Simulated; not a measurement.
Single-point calculation, with input and output: WSe$_{2}$

The run: single-point calculation of WSe$_{2}$ (6 atoms in the cell). Method and program: DFT PBEsol, scalar-relativistic, plane waves, PAW, no spin polarisation.

The structure derives from an entry of the Crystallography Open Database. It belongs to a series of runs on one base structure; here: all atoms moved at random, sigma 0.02 A a component, cell strained at random, sigma 0.03. Figures and captions count atoms from 1; the log counts them from 0 in places.

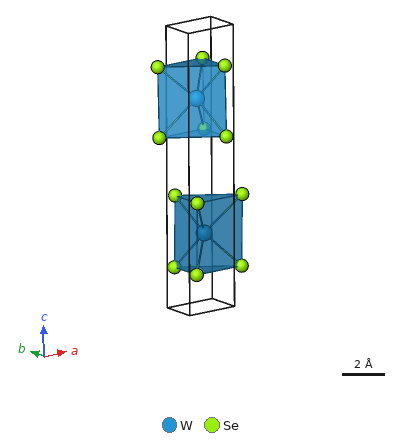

*The input geometry (polyhedral view of the cell of the calculation, set on other vectors, seen slightly off an axis; polyhedra are completed across the faces of the cell).*

### Results in brief

- outcome: converged
- space group (tolerance 0.01 Å): P1 (1)
- electrons treated: 92
- free energy: −42213.0711 eV
- Fermi energy: 11.758 eV
- gap on the k-point mesh: 0.98 eV
- pressure: −8.44 GPa
- largest force (length of the vector): 1.796 eV/Å
- hardware: 1 thread of Arm Neoverse V1, 24 GiB of memory available, shared host
- wall time: 1.8 min
- peak memory: 0.91 GiB

### Notes

Spin–orbit coupling is left out, which matters for W.

### Input
```yaml
crystal:
  lattice:
    - [3.3392888476, -0.0065455297, -0.0657283613]
    - [-1.6753130188, 2.8626319919, -0.0264799286]
    - [-0.2656474942, -0.2769490646, 13.8117206564]
  atoms:
    - { symbol: W, position: [0.3363966044, 0.6651582544, 0.2527647599] }
    - { symbol: W, position: [0.6616154576, 0.3317669385, 0.7499777411] }
    - { symbol: Se, position: [0.3270531604, 0.6628978982, 0.6220025539] }
    - { symbol: Se, position: [0.6687875789, 0.330282593, 0.1237005345] }
    - { symbol: Se, position: [0.3525079061, 0.6831184168, 0.8739701282] }
    - { symbol: Se, position: [0.6536392925, 0.3267758991, 0.3775842824] }
basis:
  ecutwfc: 420
kpoints:
  mp_grid: { grid: [12, 12, 2] }
hamiltonian:
  xc: pbesol
scf:
  occupations: { method: gaussian, width: 0.05 }
output:
  forces: true
  stress: true
  eigenvalues: true
```

Launched with:
```bash
dft run input.yaml --threads 1 --pin off --max-ram 2560MiB --backend cpu --events-out ev --progress --plain --runs-dir out
```

### Output
```
Engine: dft, aarch64-unknown-linux-gnu
Pseudopotentials: kind: paw
Pseudopotential: W, paw, valence charge 14, recommended cutoff 420 eV (normal), W.paw
Pseudopotential: Se, paw, valence charge 16, recommended cutoff 420 eV (normal), Se.paw
Functional definition: PBEsol
  exchange = pbesol_x
  correlation = pbesol_c
Crystal: 6 atoms, lattice volume = 131.772 Å³
Basis set: ecut = 420 eV, 2611 PW (Γ), exchange–correlation on 48×48×192 points (8 copies of the dense FFT grid, shifted against one another)
Bands: 56, of which v1, the nominal top of the filled ones, is band 46 counted from 1 (45 counted from 0)
Symmetry: 1 space group operations
Space group: P1 (ITA 1), of the structure as read, at distance tolerance 5.1e-5 Å
k-points: 148 of 288 (time reversal used)
Non-local potential: W, projectors of the file, l = 0: 3, l = 1: 2, l = 2: 2, l = 3: 1
Non-local potential: Se, projectors of the file, l = 0: 2, l = 1: 2, l = 2: 3, l = 3: 1
PAW form: soft (Blöchl's): semilocal exchange-correlation on the pseudo side does not see the compensation charge
PAW frozen core: W, regenerated for the run's functional, and the local potential with it (the file was generated under x = pbe(κ = 0.804, μ = 0.2195149727645171), c = pbe(β = 0.06672455060314922))
PAW frozen core: Se, regenerated for the run's functional, and the local potential with it (the file was generated under x = pbe(κ = 0.804, μ = 0.2195149727645171), c = pbe(β = 0.06672455060314922))
PAW one-centre angular grid: W, 590 points (default); XC on 64 Gauss nodes
PAW one-centre angular grid: Se, 590 points (default); XC on 64 Gauss nodes
Initial density: superposition of atomic densities (neutral atoms: chi_scale 0, normalization atom), corrected by the library's trained network
Initial wavefunctions: pseudopotential atomic-orbital guess
Functional: x = pbesol(κ = 0.804, μ = 0.12345679012345678), c = pbesol(β = 0.046)
SCF iter   1: F=—  HF=-42213.066728 eV  |F-HF|=—  |Δ(HF+E_count)|=         —  Δρ=4.86e-3  dr2=2.85e-2  ethr=1.77e-3  ⟨swp⟩=6.3  Hψ=29699  notcnv=0  defer=5
preconditioner: auto → Resta (q_TF=auto, 2.570 Å⁻¹)  ε∞=6.2  [insulator: Δε(μ)=1.003 eV  Ē_g=8.516 eV  σ=0.050 eV  W_gap=1.00  n_scr=46 (ndim 8)  ℏωp=19.4 eV  f_vac=0.090  D(μ)=0.00/eV (n_scr^D=0)  ε∞_Penn≈6.2]
SCF iter   2: F=—  HF=-42213.068798 eV  |F-HF|=—  |Δ(HF+E_count)|=   2.07e-3  Δρ=2.71e-3  dr2=4.16e-3  ethr=3.10e-5  ⟨swp⟩=2.2  Hψ=13558  notcnv=0  defer=254
SCF iter   3: F=—  HF=-42213.070356 eV  |F-HF|=—  |Δ(HF+E_count)|=   1.56e-3  Δρ=1.42e-3  dr2=1.31e-3  ethr=4.52e-6  ⟨swp⟩=2.4  Hψ=11370  notcnv=0  defer=131
automatic band count: iteration 3 solves 55 bands in place of 56: the levels show a gap, and the empty bands left out lie too high to hold charge; the band table lists the bands solved (type scf.n_extra_bands for more)
SCF iter   4: F=—  HF=-42213.071135 eV  |F-HF|=—  |Δ(HF+E_count)|=   7.79e-4  Δρ=1.43e-4  dr2=4.22e-5  ethr=1.43e-6  ⟨swp⟩=2.0  Hψ=10017  notcnv=0  defer=131
SCF iter   5: F=—  HF=-42213.071136 eV  |F-HF|=—  |Δ(HF+E_count)|=   7.09e-7  Δρ=6.83e-5  dr2=1.42e-5  ethr=4.59e-8  ⟨swp⟩=2.0  Hψ=14137  notcnv=0  defer=131
SCF iter   6: F=—  HF=-42213.071139 eV  |F-HF|=—  |Δ(HF+E_count)|=   3.80e-6  Δρ=4.03e-5  dr2=6.37e-6  ethr=1.55e-8  ⟨swp⟩=2.0  Hψ=10021  notcnv=0  defer=131
SCF iter   7: F=—  HF=-42213.071139 eV  |F-HF|=—  |Δ(HF+E_count)|=   2.68e-8  Δρ=1.48e-5  dr2=5.24e-7  ethr=6.93e-9  ⟨swp⟩=2.0  Hψ=9772  notcnv=0  defer=131
SCF iter   8: F=-42213.071140 eV  HF=-42213.071140 eV  |F-HF|=3.58e-8  |Δ(HF+E_count)|=   2.45e-7  Δρ=3.98e-6  dr2=6.19e-8  ethr=1.09e-10  ⟨swp⟩=9.4  Hψ=33709  notcnv=0
SCF 1 converged in 8 iterations: F = -42213.071140 eV  dr2 = 6.19e-8
  greatest PAW one-centre occupation: 1.000 electrons in one spin orbital (limit 2), on the Se atom at site 5 (counted from 0), in its partial waves of l = 2
```

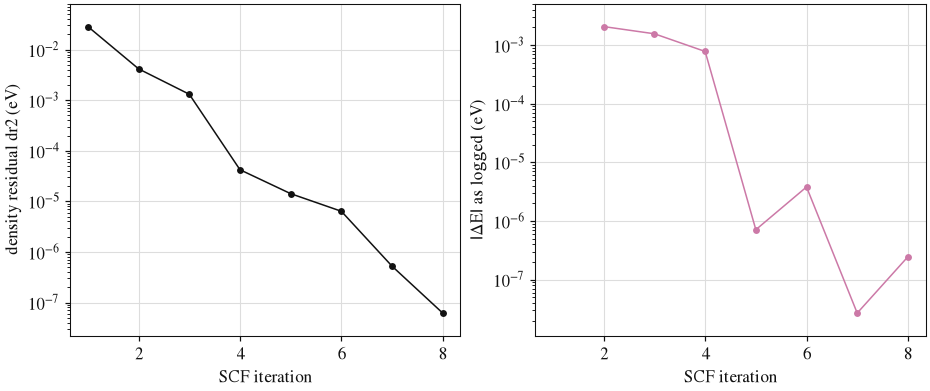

*Convergence of the self-consistent field: density residual dr2 and size of the energy change against the SCF iteration.*

The residual falls at every step.

```
SCF converged after 8 iterations
Free energy (F): -42213.071140 eV
Harris-Foulkes:  -42213.071140 eV  (|F-HF|=3.58e-8)
Internal energy: -42213.071140 eV  (E = F + TS)
E sigma→0 (E₀):  -42213.071140 eV
Fermi energy:    11.757924 eV
--- Per-component energies (eV) ---
  E_band       = -1815.342538
  E_kinetic    = 1368.438969
  E_local      = -12205.980418  (includes V_loc(G=0)·N_el)
  E_nonlocal   = -2361.675820
  E_hartree    = 5818.267556
  E_xc         = -941.235413
  E_vxc        = -866.407018  (∫ρ·V_xc dr)
  E_paw        = -24344.931909  (= ΣΔE_a)
  E_vpaw       = 613.749061  (= ΣTr[D̂ρ^β])
  E_aug_tail   = -0.002503  (compensation charges beyond the density's cutoff)
  E_ewald      = -9550.428987
  E_core_change = 4.477386  (= ΣΔE_core)
  E_smearing   = -0.000000  (= −TS)
  E_closure    = -0.000000  (closes the sum)
  Σ components = -42213.071140   (vs F -42213.071140, Δ=0.00e0)
--- Forces (eV/Å), atoms counted from 1 ---
  atom   1  W     -0.25692186    -0.22589828    -0.74497910
  atom   2  W      0.29361463     0.35884980    -0.57154490
  atom   3  Se    -0.36683219    -0.42170004     1.52357187
  atom   4  Se    -0.41064584    -0.35945114     1.71071819
  atom   5  Se     0.08152053     0.06214506    -0.94684341
  atom   6  Se     0.65926701     0.58605592    -0.97086894
  max |Σ_I F_I| component: 5.37e-5 eV/Å
--- Stress (GPa, compression-positive) ---
       -7.881447       0.144963       3.562886
        0.144963      -5.805026       3.369024
        3.562886       3.369023     -11.636708
  P = ⅓ Tr σ = -8.4411 GPa (-84.411 kbar)
--- Band table (eV; the first three rows and the last of 148) ---
  k-point 0: bands = ["-62.8790", "-62.8750", "-36.4053", "-36.4013", "-36.4002", "-36.3998", "-36.3850", "-36.3824", "-36.3763", "-36.3748", "-36.3733", "-36.3725", "-36.3717", "-36.3698", "-36.3626", "-36.3617", "-36.3611", "-36.3600", "-36.3511", "-36.3488", "-36.3482", "-36.3403", "-27.1200", "-27.1173", "-26.9958", "-26.9952", "-26.9790", "-26.9784", "-3.4288", "-3.2648", "-2.4318", "-2.1810", "4.7066", "5.4756", "7.9413", "9.0038", "9.0866", "9.1769", "9.2123", "9.8901", "10.0296", "10.1027", "10.1173", "10.2725", "10.4757", "11.1703", "13.6829", "13.7667", "13.7931", "14.0137", "14.0968", "14.1570", "14.2101", "14.3300", "15.5255"]
  k-point 1: bands = ["-62.8790", "-62.8750", "-36.4053", "-36.4013", "-36.4002", "-36.3998", "-36.3850", "-36.3824", "-36.3763", "-36.3748", "-36.3733", "-36.3725", "-36.3717", "-36.3698", "-36.3626", "-36.3617", "-36.3611", "-36.3600", "-36.3511", "-36.3488", "-36.3482", "-36.3403", "-27.1200", "-27.1173", "-26.9958", "-26.9952", "-26.9790", "-26.9784", "-3.3766", "-3.3342", "-2.3069", "-2.2903", "5.0142", "5.0599", "8.6432", "8.7438", "9.0281", "9.1229", "9.1957", "9.2879", "10.0235", "10.1106", "10.2275", "10.2604", "10.9361", "10.9964", "13.6875", "13.7655", "13.7965", "14.0090", "14.1074", "14.1566", "14.1998", "14.3288", "15.9639"]
  k-point 2: bands = ["-62.8784", "-62.8744", "-36.4051", "-36.4012", "-36.4001", "-36.3996", "-36.3848", "-36.3824", "-36.3763", "-36.3748", "-36.3733", "-36.3726", "-36.3717", "-36.3696", "-36.3625", "-36.3616", "-36.3611", "-36.3600", "-36.3510", "-36.3489", "-36.3483", "-36.3402", "-27.1174", "-27.1145", "-27.0006", "-27.0000", "-26.9917", "-26.9910", "-3.3282", "-3.1655", "-2.3722", "-2.1281", "4.8430", "5.6107", "7.8687", "8.8454", "8.8838", "9.0912", "9.1616", "9.4758", "9.9347", "9.9742", "10.1040", "10.2239", "10.5302", "11.0592", "13.4689", "13.6098", "13.7028", "13.7787", "13.9749", "13.9990", "14.1496", "14.2032", "16.1120"]
  k-point 147: bands = ["-62.8706", "-62.8666", "-36.4038", "-36.4001", "-36.3995", "-36.3961", "-36.3840", "-36.3802", "-36.3765", "-36.3759", "-36.3744", "-36.3733", "-36.3714", "-36.3667", "-36.3620", "-36.3609", "-36.3605", "-36.3598", "-36.3495", "-36.3493", "-36.3490", "-36.3386", "-27.1935", "-27.1921", "-27.0817", "-27.0781", "-27.0261", "-27.0249", "-1.5125", "-1.4852", "-1.3080", "-1.2822", "4.9898", "5.0249", "6.1269", "6.1514", "7.1376", "7.1916", "8.4600", "8.5272", "8.8197", "8.8603", "10.0812", "10.1547", "10.4944", "10.5136", "13.5221", "13.5249", "13.7392", "13.7889", "14.5307", "14.5895", "15.0098", "15.1891", "15.5051"]
```

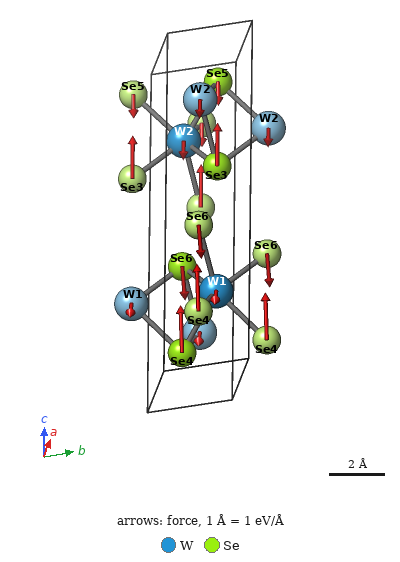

*Forces on the atoms as red arrows (ball-and-stick view of the cell of the calculation, set on other vectors, seen at an oblique angle; neighbours outside the cell are drawn fainter; atoms are numbered from 1 in the order of the input).*

The largest act on Se4 (1.80 eV/Å); Se3 (1.62 eV/Å); Se6 (1.31 eV/Å); Se5 (0.95 eV/Å), among others. The geometry is not a stationary point of this energy.

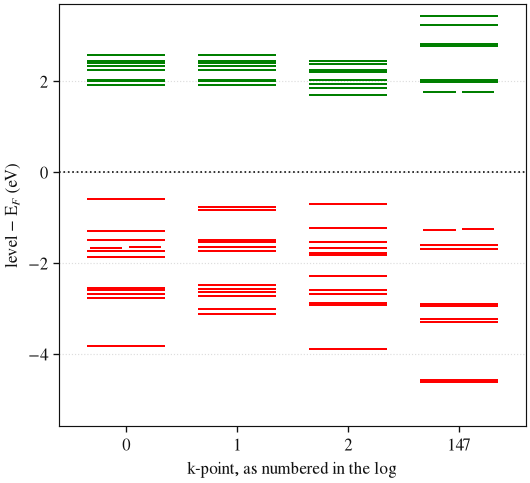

*Kohn–Sham levels near the Fermi level (dotted) at the few k-points that the log prints; levels within 0.02 eV of each other stand side by side.*

Among these points the highest filled and lowest empty levels are 2.30 eV apart; the gap on the full mesh, 0.98 eV, has an edge at a point that isn't printed.
